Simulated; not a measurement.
## C3H2S: single-point calculation

The run: single-point calculation of C3H2S. Method and program: RKS B3LYP-D4/def2-TZVPP.

The geometry comes from this level: PBE0-D4/def2-TZVP.

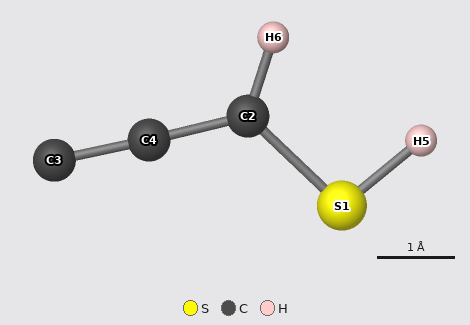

The structure (ball-and-stick view, seen on its broad side; atoms are numbered from 1 in the order of the input). Bond lengths as drawn: C–C 1.27 to 1.33 Å, C–H 1.09 Å, C–S 1.71 Å and H–S 1.34 Å.

**Input file**
```yaml
crystal:
  periodic: [false, false, false]
  atoms:
    - {symbol: S, position_ang: [-1.341476, 0.112286, -1.247596]}
    - {symbol: C, position_ang: [-0.203879, 0.671176, -0.102117]}
    - {symbol: C, position_ang: [1.501999, -0.882335, 1.103786]}
    - {symbol: C, position_ang: [0.663270, -0.138458, 0.506780]}
    - {symbol: H, position_ang: [-1.908496, 1.304090, -1.505045]}
    - {symbol: H, position_ang: [-0.223483, 1.739291, 0.108645]}
basis:
  gaussian: {orbitals: def2-TZVPP}
hamiltonian: {xc: {name: B3LYP}, dispersion: d4}
```

Hardware: 2 threads of Arm Neoverse V1, 23 GiB of memory available, shared host.

Launched with:
```bash
dft run in.yaml --threads 2 --pin off --events-out ev --progress --plain --max-ram 4352MiB
```

**The program's output**
```
Functional definition: B3LYP
  name "B3LYP"
  cite "Stephens, Devlin, Chabalowski & Frisch, J. Phys. Chem. 98, 11623 (1994) doi:10.1021/j100096a001"
  cite "Becke, Phys. Rev. A 38, 3098 (1988) doi:10.1103/PhysRevA.38.3098"
  cite "Lee, Yang & Parr, Phys. Rev. B 37, 785 (1988) doi:10.1103/PhysRevB.37.785"
  cite "Vosko, Wilk & Nusair, Can. J. Phys. 58, 1200 (1980) doi:10.1139/p80-159"
  parameter a0 = 0.2
  parameter ax = 0.72
  parameter ac = 0.81
  exchange = (1 - a0 - ax)*slater_x + ax*b88_x + a0*exact_x
  correlation = (1 - ac)*vwn_rpa_c + ac*lyp_c
954 factors; their error is unknown
mean field evaluation 1: about -13962.0476 eV, gradient 6.7e1 eV
mean field evaluation 2: about -13765.3639 eV, gradient 1.9e2 eV
mean field evaluation 4: about -13971.0936 eV, gradient 4.3e1 eV
mean field evaluation 8: about -13976.2730 eV, gradient 2.7e-1 eV
mean field evaluation 16: about -13976.2832 eV, gradient 2.2e-4 eV
mean field -13976.28320397 eV, -513.6189342810 hartree, gradient 2.9e-5 eV, S^2 0.000000; 0 other end points of the search recorded, 0 dependent functions left out
reference -13976.28344658 eV, -513.6189431965 hartree; 18, 18 occupied and 145, 145 virtual orbitals, 954 factors
Total energy: -13976.48718131 eV, -513.6264303097 hartree
```

**Key numbers**

```csv
quantity,value
outcome,converged
total energy,−13976.4872 eV
mean-field energy,−13976.2834 eV
dispersion energy,−0.2037 eV
SCF solution under orbital rotations,stable
wall time,2 s (CPU time 3.8 s)
peak memory,0.3 GiB
```
